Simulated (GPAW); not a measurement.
# Real and imaginary parts of ε for MgS

Niningerite (MgS), cubic, space group Fm3̄m (No. 225); a = 5.203 Å. The response was computed with LDA in GPAW, with local fields in the random-phase approximation (RPA), on a mesh of 13 × 13 × 13 k-points, with Lorentzian lines of 0.20 eV full width, widened afterwards by a Gaussian of 0.48 eV to dampen the ripples of the k-mesh.

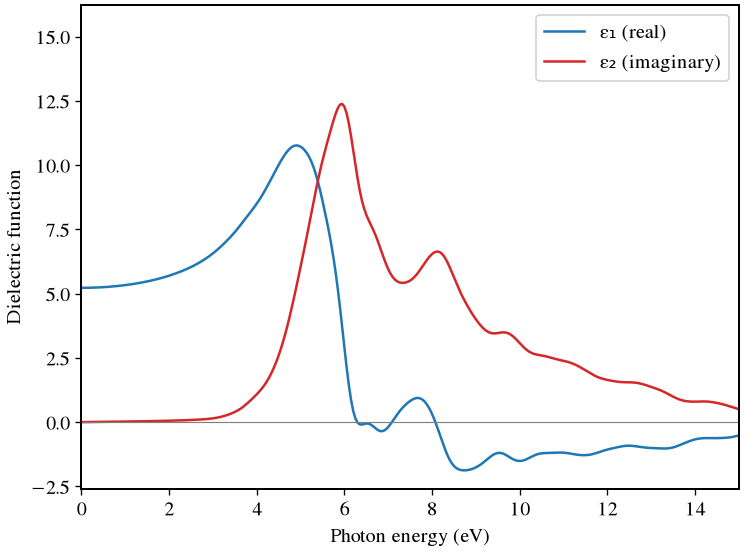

**What refractive index does the plot give for light well below the gap?** √5.22 = 2.28.

**At which photon energy is ε₂ largest?** At 6.0 eV.

Weak waves in the curves can still stem from the k-mesh. The attraction between electron and hole is left out; it would move strength to lower energies. The smallest gap of all, 2.63 eV on the mesh, is indirect; the weak absorption that sets in there needs phonons and is missing here. LDA as a rule gives too small gaps, so direct absorption probably starts at a higher energy in the real crystal.

Measured cost of this study's runs, whether or not they are used above (GPAW, LDA, MgS, 2 atoms, cutoff 400 eV), all on 1 thread of Arm Neoverse V1, shared host:

| run | k-mesh | local-field cutoff | wall time |
| --- | --- | --- | --- |
| SCF | 7×7×7 | – | 4.8 s |
| states at fixed density | 13×13×13 | – | 39 s |
| dielectric function | 13×13×13 | 80 eV | 8.8 s |

Each time is that of one step. Some steps read the files of earlier runs, which need not all be listed here.
